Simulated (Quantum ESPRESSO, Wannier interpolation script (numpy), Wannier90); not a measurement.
# Rh: Hall response at cheaper and tighter settings, part 2 of 2

Cheaper and tighter settings are run for Rh. Which results move?

Quantum ESPRESSO and Wannier90; PBE, plane waves, spinors with spin–orbit coupling; Wannier interpolation.

So far, spin Hall conductivity: step 6 (Berry-phase sums) 886.

The database entry behind the starting cell differs from later determinations by our own check (an axis about 0.2 % short against later determinations), so it need not match the best structure at ambient conditions.

### Step 9. Berry-phase sums

Level of this step: Wannier interpolation of PBE plane-wave DFT on spinors with spin-orbit coupling, PseudoDojo norm-conserving fully relativistic potentials; rigid bands, intrinsic parts (Wannier interpolation script (numpy)).

The same sums are made on Wannier90's model.

berry.in reads:

```
seed = w
model = wannier90
reduce_mesh = true
fermi_energy = 22.79232
temperature = 300
threads = 4
electrons = 9
meshes = 42 42 42  96 96 96  144 144 144
outer_window = 14.64 65.16
frozen_window = 14.64 25.79
l_leaves_out = 2  # p shells of the metals
broadening = 0.2
```

Started as:

```
$ python berry.py berry.in
```

The program printed:

```text
Wannier interpolation of Berry-phase quantities

 bands 38, functions 18, k-points 216 (6 6 6), neighbours 8
 states in the outer window: 30 to 36; frozen: 10 to 12
 subspace: Omega_I = 14.1592 A^2 [...]; least singular value of the projections 1.24e-01; [...]; share on the trial orbitals 0.9923
 total spread 23.0786 A^2
   n      centre (A)                     spread (A^2)
   1    0.0000    0.0000    0.0000     1.7042
   2    0.0000    0.0000    0.0000     1.7042
   3    0.0000    0.0000    0.0000     2.1009
   4    0.0000    0.0000    0.0000     2.1009
   5    0.0000    0.0000    0.0000     2.1010
   6    0.0000    0.0000    0.0000     2.1010
[...]
sums are averaged over 96 operations of the point group (48 with time reversal)
 Fermi level of the model for 9 electrons at 300 K: 22.8499 eV (+58 meV from the typed one)
 model ready after 5 s

 anomalous Hall conductivity at the Fermi level (S/cm)
   mesh            T = 0: yz          zx          xy    |  T: yz          zx          xy       seconds   points summed
   42   42   42          0.0         0.0         0.0  |         0.0         0.0         0.0      11.4     74088
   96   96   96          0.0         0.0         0.0  |         0.0         0.0         0.0       5.3     31320
  144  144  144          0.0         0.0         0.0  |         0.0         0.0         0.0      13.7     89208
 mesh 42 42 42: spin Hall z:xy x:yz y:zx    1007.1    1007.1    1007.1; orbital    3796.7    3796.7    3796.7; Nernst   0.000   0.000   0.000
 mesh 96 96 96: spin Hall z:xy x:yz y:zx    1015.0    1015.0    1015.0; orbital    3796.2    3796.2    3796.2; Nernst   0.000   0.000   0.000
 mesh 144 144 144: spin Hall z:xy x:yz y:zx    1016.0    1016.0    1016.0; orbital    3799.0    3799.0    3799.0; Nernst   0.000   0.000   0.000
 largest part removed by the averaging on the shifted mesh 42 42 42 (noise of model and mesh): ahc 0, shc 12, ohc 18

 at the Fermi level, T = 300 K: states below 9.000, density of states 1.273 /eV a cell
[...]
plasma energies xx yy zz (eV):    9.813    9.813    9.813
[...]
spin Hall conductivity ((hbar/e) S/cm); rows current, columns field
   x         0.0        0.0        0.0
             0.0        0.0     1016.0
             0.0    -1016.0        0.0
   y         0.0        0.0    -1016.0
             0.0        0.0        0.0
          1016.0        0.0        0.0
   z         0.0     1016.0        0.0
         -1016.0        0.0        0.0
             0.0        0.0        0.0
 orbital (atom-centred) Hall conductivity ((hbar/e) S/cm); rows current, columns field
   x         0.0        0.0        0.0
             0.0        0.0     3799.0
             0.0    -3799.0        0.0
   y         0.0        0.0    -3799.0
             0.0        0.0        0.0
          3799.0        0.0        0.0
   z         0.0     3799.0        0.0
         -3799.0        0.0        0.0
             0.0        0.0        0.0
[...]
done after 35 s
```

Elapsed: 36 s, on 4 threads of Arm Neoverse V1, shared host; peak memory 0.26 GiB.

Counting electrons on the dense mesh moves the Fermi energy by +58 meV from the typed one; the mesh and smearing of the self-consistent run and the miss of the model all enter. All sums of the script use the moved value.

The model follows the run's bands within 1.5 eV of the Fermi energy to 16 meV r.m.s. and 105 meV at worst, inside the 50 and 400 meV that were set as limits.

On the meshes from coarse to fine the spin Hall component z:xy at 300 K reads 1007, 1015 and 1016 (hbar/e) S/cm. The last step changes it by under 1 %, so at the Fermi energy the sum has settled for this model.

### Step 10. The state with spin–orbit coupling, Quantum ESPRESSO

The chain is run anew with the cutoff, the self-consistent mesh, the Wannier mesh and the top of the frozen window raised together, so their effects aren't told apart.

scf.in reads:

```
&control
  calculation = 'scf', prefix = 'w', outdir = './tmp', pseudo_dir = './pseudo'
/
&system
  ibrav = 0, nat = 1, ntyp = 1
  ecutwfc = 88
  occupations = 'smearing', smearing = 'fd', degauss = 0.003675
  nbnd = 29
  noncolin = .true., lspinorb = .true.
/
&electrons
  conv_thr = 1e-09, mixing_beta = 0.4, mixing_mode = 'plain', electron_maxstep = 100
/
CELL_PARAMETERS angstrom
 0.00000000 1.89785000 1.89785000
 1.89785000 0.00000000 1.89785000
 1.89785000 1.89785000 0.00000000
ATOMIC_SPECIES
 Rh 1.0 Rh.upf
ATOMIC_POSITIONS crystal
 Rh 0.00000000 0.00000000 0.00000000
K_POINTS automatic
 12 12 12 0 0 0
```

Started as:

```
$ OMP_NUM_THREADS=1 mpirun -n 4 pw.x -nk 4 -in scf.in > scf.out
```

The program printed:

```text
[excerpt: banner, timings and solver notes left out]
[banner, memory and clock lines left out]
     bravais-lattice index     =            0
     lattice parameter (alat)  =       5.0720  a.u.
     unit-cell volume          =      92.2597 (a.u.)^3
     number of atoms/cell      =            1
     number of atomic types    =            1
     number of electrons       =        17.00
     number of Kohn-Sham states=           29
[...]
The total energy is F=E-TS. E is the sum of the following terms:
     one-electron contribution =     -49.55980948 Ry
     hartree contribution      =      37.58787756 Ry
     xc contribution           =     -37.86279090 Ry
     ewald contribution        =    -184.72827348 Ry
     convergence has been achieved in   8 iterations
     XML data file, charge density, pseudopotentials, collected wavefunctions
                                        0.00s GPU  (     596 calls)
                                        0.00s GPU  (     596 calls)
[key lines of the parts left out:]
!    total energy              =    -234.56359784 Ry
the Fermi energy is    22.8705 ev
```

Wall time 15 s (4 MPI ranks); 61 s of CPU time.

This step gave:

| Property | Result |
| --- | --- |
| Fermi energy | 22.87 eV |

The run, held to time reversal, converged; its Fermi energy lies at 22.87 eV on this program's zero.

Against the run before, the free energy moves by -32 meV an atom.

### Step 11. Wannier90

Wannier90 is run for this member, with up to 200 localisation steps.

w.win reads:

```
num_wann = 18
num_bands = 38
exclude_bands = 1-8
dis_win_max = 65.15
dis_froz_max = 26.87
dis_num_iter = 200
dis_conv_tol = 1e-7
dis_mix_ratio = 0.8
num_iter = 200
conv_tol = 1e-6
conv_window = 4
num_print_cycles = 50
guiding_centres = true
spinors = true
spn_formatted = true
write_u_matrices = true
begin projections
f=0.000000,0.000000,0.000000:s;p;d
end projections
begin unit_cell_cart
ang
 0.00000000 1.89785000 1.89785000
 1.89785000 0.00000000 1.89785000
 1.89785000 1.89785000 0.00000000
end unit_cell_cart
begin atoms_frac
Rh 0.00000000 0.00000000 0.00000000
end atoms_frac
mp_grid = 8 8 8
begin kpoints
 0.0000000000 0.0000000000 0.0000000000
 0.0000000000 0.0000000000 0.1250000000
 0.0000000000 0.0000000000 0.2500000000
 ... (the rest of the uniform mesh)
end kpoints
```

Started as:

```
$ OMP_NUM_THREADS=1 mpirun -n 4 wannier90.x w > wannier90.out
```

The program printed:

```text
[excerpt: banners, tables of k-points and intermediate centres left out]
                                    SYSTEM
                                    ------
                              Lattice Vectors (Ang)
                    a_1     0.000000   1.897850   1.897850
                    a_2     1.897850   0.000000   1.897850
                    a_3     1.897850   1.897850   0.000000
                   Unit Cell Volume:      13.67148  (Ang^3)
                        Reciprocal-Space Vectors (Ang^-1)
                    b_1    -1.655343   1.655343   1.655343
[...]
 All done: wannier90 exiting
```

Read from the output:

```yaml
gauge_invariant_spread: 14.76 Å²
diagonal_spread: 4.81e-4 Å²
off_diagonal_spread: 9.143 Å²
total_spread: 23.91 Å²
```

Interpolated by postw90 (geninterp) along a path through the zone, the model misses the run's bands near the Fermi energy by 8.2 meV r.m.s. (49 meV at most).

### Step 12. Interpolation on dense meshes

The same sums are made on Wannier90's model.

berry.in reads:

```
seed = w
model = wannier90
reduce_mesh = true
fermi_energy = 22.87049
temperature = 300
threads = 4
electrons = 9
meshes = 48 48 48  96 96 96  144 144 144
outer_window = 14.64 65.15
frozen_window = 14.64 26.87
l_leaves_out = 2  # p shells of the metals
broadening = 0.2
```

Started as:

```
$ python berry.py berry.in
```

The program printed:

```text
Wannier interpolation of Berry-phase quantities

 bands 38, functions 18, k-points 512 (8 8 8), neighbours 8
 states in the outer window: 30 to 36; frozen: 10 to 12
 subspace: Omega_I = 14.7634 A^2 [...]; least singular value of the projections 1.21e-01; [...]; share on the trial orbitals 0.9929
 total spread 23.9068 A^2
   n      centre (A)                     spread (A^2)
   1    0.0000    0.0000    0.0000     1.7507
   2    0.0000    0.0000    0.0000     1.7507
   3    0.0000    0.0000    0.0000     2.2039
   4    0.0000    0.0000    0.0000     2.2039
   5    0.0000    0.0000    0.0000     2.2039
   6    0.0000    0.0000    0.0000     2.2039
[...]
sums are averaged over 96 operations of the point group (48 with time reversal)
 Fermi level of the model for 9 electrons at 300 K: 22.8440 eV (-27 meV from the typed one)
 model ready after 17 s

 anomalous Hall conductivity at the Fermi level (S/cm)
   mesh            T = 0: yz          zx          xy    |  T: yz          zx          xy       seconds   points summed
   48   48   48          0.0         0.0         0.0  |         0.0         0.0         0.0      20.9    110592
   96   96   96          0.0         0.0         0.0  |         0.0         0.0         0.0       7.1     36864
  144  144  144          0.0         0.0         0.0  |         0.0         0.0         0.0      14.8     99840
 mesh 48 48 48: spin Hall z:xy x:yz y:zx     974.0     974.0     974.0; orbital    3823.4    3823.4    3823.4; Nernst   0.000   0.000   0.000
 mesh 96 96 96: spin Hall z:xy x:yz y:zx     974.7     974.7     974.7; orbital    3823.6    3823.6    3823.6; Nernst   0.000   0.000   0.000
 mesh 144 144 144: spin Hall z:xy x:yz y:zx     977.9     977.9     977.9; orbital    3824.0    3824.0    3824.0; Nernst   0.000   0.000   0.000
 largest part removed by the averaging on the shifted mesh 48 48 48 (noise of model and mesh): ahc 0, shc 11, ohc 13

 at the Fermi level, T = 300 K: states below 9.000, density of states 1.276 /eV a cell
[...]
plasma energies xx yy zz (eV):    9.817    9.817    9.817
[...]
spin Hall conductivity ((hbar/e) S/cm); rows current, columns field
   x         0.0        0.0        0.0
             0.0        0.0      977.9
             0.0     -977.9        0.0
   y         0.0        0.0     -977.9
             0.0        0.0        0.0
           977.9        0.0        0.0
   z         0.0      977.9        0.0
          -977.9        0.0        0.0
             0.0        0.0        0.0
 orbital (atom-centred) Hall conductivity ((hbar/e) S/cm); rows current, columns field
   x         0.0        0.0        0.0
             0.0        0.0     3824.0
             0.0    -3824.0        0.0
   y         0.0        0.0    -3824.0
             0.0        0.0        0.0
          3824.0        0.0        0.0
   z         0.0     3824.0        0.0
         -3824.0        0.0        0.0
             0.0        0.0        0.0
[...]
done after 60 s
```

Run time: 60 s. Hardware: 4 threads; peak memory 0.5 GiB.

Counting electrons on the dense mesh moves the Fermi energy by -27 meV from the typed one; the mesh and smearing of the self-consistent run and the miss of the model all enter. All sums of the script use the moved value.

The model follows the run's bands within 1.5 eV of the Fermi energy to 8.2 meV r.m.s. and 49 meV at worst, inside the 50 and 400 meV that were set as limits.

On the meshes from coarse to fine the spin Hall component z:xy at 300 K reads 974, 975 and 978 (hbar/e) S/cm. The last step changes it by under 1 %, so at the Fermi energy the sum has settled for this model.

### Step 13. Side by side

```csv
run,spin Hall conductivity ((hbar/e) S/cm),"miss along the path near the Fermi energy, r.m.s. (eV)"
"898 eV, SCF 8×8×8, Wannier 5×5×5",886,0.026
"1020.4 eV, SCF 9×9×9, Wannier 6×6×6",1016,0.0163
"1197.3 eV, SCF 12×12×12, Wannier 8×8×8",978,0.0082
```

The runs together, line z:xy. The spin Hall conductivity, z:xy by shift of the Fermi energy, zero at the neutral filling; values in (hbar/e) S/cm:

```csv
shift of the Fermi energy (eV),"898 eV, SCF 8×8×8, Wannier 5×5×5","1020.4 eV, SCF 9×9×9, Wannier 6×6×6","1197.3 eV, SCF 12×12×12, Wannier 8×8×8"
-1.4,-165,-145,-140
-1.2,-182,-173,-165
-1.0,-269,-206,-211
-0.8,-21,19.1,22.7
-0.6,135,173,164
-0.4,312,333,300
-0.2,515,570,548
0.0,886,1016,978
0.2,1460,1473,1452
0.4,1622,1372,1395
0.6,1324,1213,1205
0.8,843,802,802
1.0,489,467,468
1.2,311,296,298
1.4,250,239,241
```

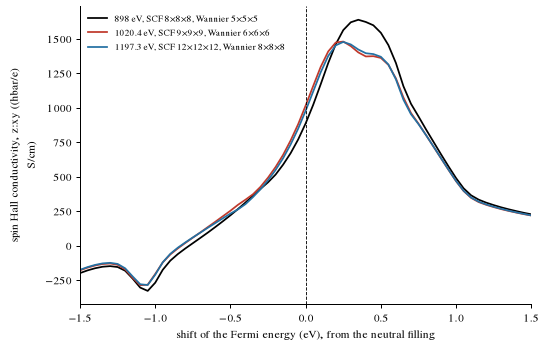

Spin Hall conductivity, z:xy, plotted against shift of the Fermi energy.

### Step 14. Outcome

- spin Hall conductivity z:xy, 898 eV, SCF 8×8×8, Wannier 5×5×5: 886 (hbar/e) S/cm
- spin Hall conductivity z:xy, 1020.4 eV, SCF 9×9×9, Wannier 6×6×6: 1016 (hbar/e) S/cm
- spin Hall conductivity z:xy, 1197.3 eV, SCF 12×12×12, Wannier 8×8×8: 978 (hbar/e) S/cm

**Reading.** From the first to the last of the runs compared the spin Hall conductivity goes from 886 to 978 (hbar/e) S/cm; the last two runs agree within 4 %. Only the intrinsic part is computed; wherever there are carriers, scattering adds side-jump and skew parts of either sign.

[Logs and program files are shortened in this print: banners, set-up blocks, solver, clock and traceback lines can be left out without a mark of their own.]

[Logs are printed without paths, hosts, clocks, repeated set-up lines and the standing remarks that a program may print on its own settings, such as how far it seeks lower states.]

[Hosts, paths, dates, database ids (printed as entryN), source tags and the programs' standing remarks are cut or masked in the printed files.]

[Where a cell is said to come from a database of computed structures, the database is the Materials Project.]

[Lattice constants of own cells that a recipe calls measured were typed without a cited source.]

[This study's Quantum ESPRESSO runs used version 7.5.]
